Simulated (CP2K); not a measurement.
# HBS (hydrogen boron sulfide) at r2SCAN/TZV2P-MOLOPT-SCAN-GTH (core potential)

Aim: the energy change on altering one bond length of HBS (hydrogen boron sulfide) at r2SCAN/TZV2P-MOLOPT-SCAN-GTH (core potential), from 2 runs. 

The results are computed with CP2K 2026.2.

3 further runs of the same task are left out: 1 that didn't finish, 2 set aside as unsound or not needed.

**Experimental background.**

From NIST CCCBDB, for the gas: dipole moment 1.3 D.

The results are compared with them further down.

**1. The structure to begin with**

HBS: 3 atoms, total charge 0, spin state singlet. As SMILES, `B=S`. Geometry: relaxed at PBE0-D4/def2-TZVP.

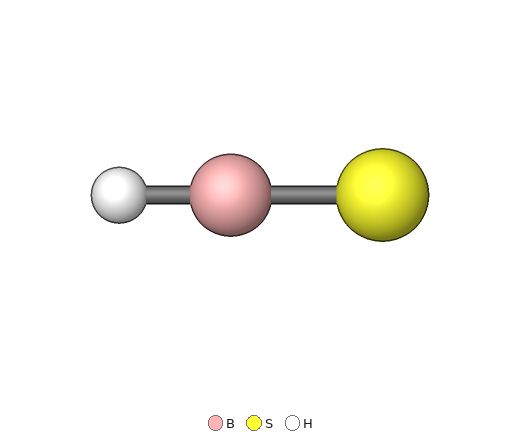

The structure, seen from a chosen angle (boron pink, sulfur yellow, hydrogen white).

**2. A single-point energy at r2SCAN/TZV2P-MOLOPT-SCAN-GTH (core potential)**

Contents of gas.inp:

```
&FORCE_EVAL
    METHOD QUICKSTEP
    &DFT
        BASIS_SET_FILE_NAME BASIS_MOLOPT_UZH
        POTENTIAL_FILE_NAME POTENTIAL_UZH
        CHARGE 0
        MULTIPLICITY 1
        &QS
            METHOD GPW
            EPS_DEFAULT 1.0E-10
        &END
        &MGRID
            CUTOFF 550
            REL_CUTOFF 50
            NGRIDS 4
        &END
        &POISSON
            PERIODIC NONE
            POISSON_SOLVER MULTIPOLE
        &END
        &SCF
            SCF_GUESS ATOMIC
            EPS_SCF 1.0E-06
            MAX_SCF 150
            ADDED_MOS 5
            &DIAGONALIZATION
                ALGORITHM STANDARD
            &END
            &MIXING
                METHOD DIRECT_P_MIXING
                ALPHA 0.4
            &END
        &END
        &XC
            &XC_FUNCTIONAL
                &MGGA_X_R2SCAN
                &END
                &MGGA_C_R2SCAN
                &END
            &END
        &END
        &PRINT
            &MOMENTS
                PERIODIC F
                REFERENCE COM
                MAX_MOMENT 1
            &END
            &MO ON
                ENERGIES T
                OCCUPATION_NUMBERS T
                NDIGITS 6
                &EACH
                    QS_SCF 0
                &END
                ADD_LAST NUMERIC
            &END
            &HIRSHFELD OFF
            &END
        &END
    &END
    &SUBSYS
        &CELL
            ABC [angstrom] 7.8 7.3 9.7
            PERIODIC NONE
        &END
        &COORD
            B     -0.038660    -0.014560     0.134750
            S      0.399170     0.147640    -1.393290
            H     -0.360510    -0.133080     1.258530
        &END
        &TOPOLOGY
            &CENTER_COORDINATES
            &END
        &END
        &KIND B
            BASIS_SET TZV2P-MOLOPT-SCAN-GTH-q3
            POTENTIAL GTH-SCAN-q3
        &END
        &KIND S
            BASIS_SET TZV2P-MOLOPT-SCAN-GTH-q6
            POTENTIAL GTH-SCAN-q6
        &END
        &KIND H
            BASIS_SET TZV2P-MOLOPT-SCAN-GTH-q1
            POTENTIAL GTH-SCAN-q1
        &END
    &END
&END

&GLOBAL
    PROJECT_NAME gas
    RUN_TYPE ENERGY
    PRINT_LEVEL MEDIUM
&END
```

Launch:

```console
$ OMP_NUM_THREADS=1 cp2k.psmp -i gas.inp > gas.out 2>&1
```

Log:

```text
CP2K| version string:                                       CP2K version 2026.2
[...]
 GLOBAL| Method name                                                        CP2K
[...]
 GLOBAL| Run type                                                         ENERGY
[...]
 DFT| Spin restricted Kohn-Sham (RKS) calculation                            RKS
 DFT| Multiplicity                                                             1
[...]
 DFT| Charge                                                                   0
[...]
 FUNCTIONAL| MGGA_X_R2SCAN:
[...]
 FUNCTIONAL| MGGA_C_R2SCAN:
[...]
 QS| Method:                                                                 GPW
[...]
 QS| Density cutoff [a.u.]:                                                275.0
[...]
 QS| Relative density cutoff [a.u.]:                                        25.0
[...]
                             - Atoms:                                          3
[...]
                             - Spherical basis functions:                     72
[...]
 Number of electrons:                                                         10
[...]
     1 P_Mix/Diag. 0.40E+00    2.6     0.96300478       -13.3776303691 -1.34E+01
[...]
    14 DIIS/Diag.  0.17E-06    3.0     0.00000018       -13.6175179262 -3.52E-12
  *** SCF run converged in    14 steps ***
[...]
  Overlap energy of the core charge distribution:               0.00000287725125
  Self energy of the core charge distribution:                -32.22213262473653
  Core Hamiltonian energy:                                      7.77105863293346
  Hartree energy:                                              14.41456256221382
  Exchange-correlation energy:                                 -3.58100937381845
  Total energy:                                               -13.61751792615646
[...]
                     Mulliken Population Analysis
 #  Atom  Element  Kind  Atomic population                           Net charge
       1     B        1          2.710401                              0.289599
       2     S        2          6.331733                             -0.331733
       3     H        3          0.957866                              0.042134
 # Total charge                             10.000000                 -0.000000
[...]
  Dipole moment [Debye]
    X= -0.3930786E+00 Y= -0.1466744E+00 Z=  0.1346843E+01  Total=      1.4106771
 ENERGY| Total FORCE_EVAL ( QS ) energy [hartree]            -13.617517926156465
[...]
```

Wall time 44 s (1 thread of Arm Neoverse N1, shared host); peak memory 0.82 GiB.

**3. The distorted shape**

Contents of calc.inp:

```
&GLOBAL
 PROJECT_NAME calc
 RUN_TYPE ENERGY
 PRINT_LEVEL MEDIUM
&END GLOBAL
&FORCE_EVAL
 METHOD Quickstep
 &DFT
  BASIS_SET_FILE_NAME BASIS_MOLOPT_UZH
  POTENTIAL_FILE_NAME POTENTIAL_UZH
  CHARGE 0
  MULTIPLICITY 1
  &QS
   METHOD GPW
   EPS_DEFAULT 1.0E-10
  &END QS
  &MGRID
   CUTOFF 550
   REL_CUTOFF 50
   NGRIDS 4
  &END MGRID
  &POISSON
   PERIODIC NONE
   POISSON_SOLVER MULTIPOLE
  &END POISSON
  &SCF
   SCF_GUESS ATOMIC
   EPS_SCF 1.0E-06
   MAX_SCF 100
   ADDED_MOS 10
   &DIAGONALIZATION
    ALGORITHM STANDARD
   &END DIAGONALIZATION
   &MIXING
    METHOD PULAY_MIXING
    ALPHA 0.2
    NBUFFER 4
   &END MIXING
  &END SCF
  &XC
   &XC_FUNCTIONAL
    &MGGA_X_R2SCAN
    &END MGGA_X_R2SCAN
    &MGGA_C_R2SCAN
    &END MGGA_C_R2SCAN
   &END XC_FUNCTIONAL
  &END XC
  ! extra output
  &PRINT
   &MOMENTS
    PERIODIC F
    REFERENCE COM
    MAX_MOMENT 1
   &END MOMENTS
   &MO ON
    ENERGIES T
    OCCUPATION_NUMBERS T
    NDIGITS 6
    &EACH
     QS_SCF 0
    &END EACH
    ADD_LAST NUMERIC
   &END MO
   &HIRSHFELD OFF
   &END HIRSHFELD
  &END PRINT
 &END DFT
 ! atoms, cell and kinds
 &SUBSYS
  &CELL
   ABC [angstrom] 7.8 7.3 9.8
   PERIODIC NONE
  &END CELL
  &COORD
   B      3.866149     3.637049     5.017845
   S      4.303979     3.799249     3.489805
   H      3.496021     3.500751     6.310195
  &END COORD
  &KIND B
   BASIS_SET TZV2P-MOLOPT-SCAN-GTH-q3
   POTENTIAL GTH-SCAN-q3
  &END KIND
  &KIND S
   BASIS_SET TZV2P-MOLOPT-SCAN-GTH-q6
   POTENTIAL GTH-SCAN-q6
  &END KIND
  &KIND H
   BASIS_SET TZV2P-MOLOPT-SCAN-GTH-q1
   POTENTIAL GTH-SCAN-q1
  &END KIND
 &END SUBSYS
&END FORCE_EVAL
```

Launch:

```console
$ OMP_NUM_THREADS=1 cp2k.psmp -i calc.inp -o calc.out
```

Log:

```text
CP2K| version string:                                       CP2K version 2026.2
[...]
 GLOBAL| Method name                                                        CP2K
[...]
 GLOBAL| Run type                                                         ENERGY
[...]
 DFT| Spin restricted Kohn-Sham (RKS) calculation                            RKS
 DFT| Multiplicity                                                             1
[...]
 DFT| Charge                                                                   0
[...]
 FUNCTIONAL| MGGA_X_R2SCAN:
[...]
 FUNCTIONAL| MGGA_C_R2SCAN:
[...]
 QS| Method:                                                                 GPW
[...]
 QS| Density cutoff [a.u.]:                                                275.0
[...]
 QS| Relative density cutoff [a.u.]:                                        25.0
[...]
                             - Atoms:                                          3
[...]
                             - Spherical basis functions:                     72
[...]
 Number of electrons:                                                         10
[...]
     1 NoMix/Diag. 0.20E+00    2.6     0.94788247       -13.3715489039 -1.34E+01
[...]
    19 Pulay/Diag. 0.20E+00    3.2     0.00000057       -13.6050210133 -4.74E-07
  *** SCF run converged in    19 steps ***
[...]
  Overlap energy of the core charge distribution:               0.00000129345062
  Self energy of the core charge distribution:                -32.22213262473653
  Core Hamiltonian energy:                                      7.65275061783310
  Hartree energy:                                              14.50049383872153
  Exchange-correlation energy:                                 -3.53613413852611
  Total energy:                                               -13.60502101325740
[...]
                     Mulliken Population Analysis
 #  Atom  Element  Kind  Atomic population                           Net charge
       1     B        1          2.726005                              0.273995
       2     S        2          6.323186                             -0.323186
       3     H        3          0.950810                              0.049190
 # Total charge                             10.000000                 -0.000000
[...]
  Dipole moment [Debye]
    X= -0.3729362E+00 Y= -0.1390891E+00 Z=  0.1278136E+01  Total=      1.3386781
 ENERGY| Total FORCE_EVAL ( QS ) energy [hartree]            -13.605021013257398
[...]
```

It took 61 s on 1 thread of Arm Neoverse N1, shared host; peak memory 1.1 GiB.

**4. Outcome**

At r2SCAN/TZV2P-MOLOPT-SCAN-GTH (core potential):

| quantity | value |
| --- | --- |
| first shape: total energy | -13.61752 Eh |
| first shape: dipole moment | 1.41 D |
| first shape: HOMO energy | -7.55 eV |
| first shape: LUMO energy | -1.72 eV |
| first shape: HOMO–LUMO gap | 5.83 eV |
| distorted shape: total energy | -13.60502 Eh |
| distorted shape: dipole moment | 1.34 D |
| distorted shape: HOMO energy | -7.59 eV |
| distorted shape: LUMO energy | -1.74 eV |
| distorted shape: HOMO–LUMO gap | 5.85 eV |
| energy change with the B1–H3 bond stretched from 1.175 to 1.351 Å | 0.340 eV |

With the B1–H3 bond stretched from 1.175 to 1.351 Å the energy rises by 0.34 eV (32.8 kJ/mol). The first shape isn't relaxed at this level, so the change isn't measured from a minimum. The measured dipole moment is 1.30 D (NIST CCCBDB); the computed value is 0.11 D (9 %) too high.
